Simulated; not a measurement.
# Atoms in La₃Pb

La₃Pb, cubic, space group Pm3̄m (No. 221), a = 4.985 Å. This is the relaxed structure, by PBEsol.

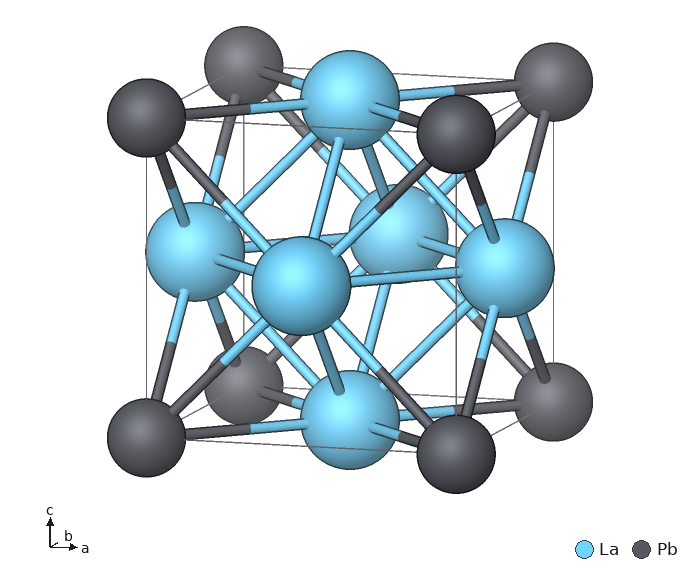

Thin lines mark the conventional cell.

Each La has eight La neighbours, 3.52 Å away. Around each Pb lie twelve La, at the corners of a regular cuboctahedron, 3.52 Å away.

The conventional cell holds 1 formula unit in 123.9 Å³, which makes a density of 8.36 g/cm³. Whether La₃Pb takes this structure at room conditions isn't tested here.

Measured cost: 9.8 s on 4 threads of Arm Neoverse V1, shared host (cell relaxation, PBEsol, La3Pb, 4 atoms, k-mesh 8×8×8, cutoff 420 eV).
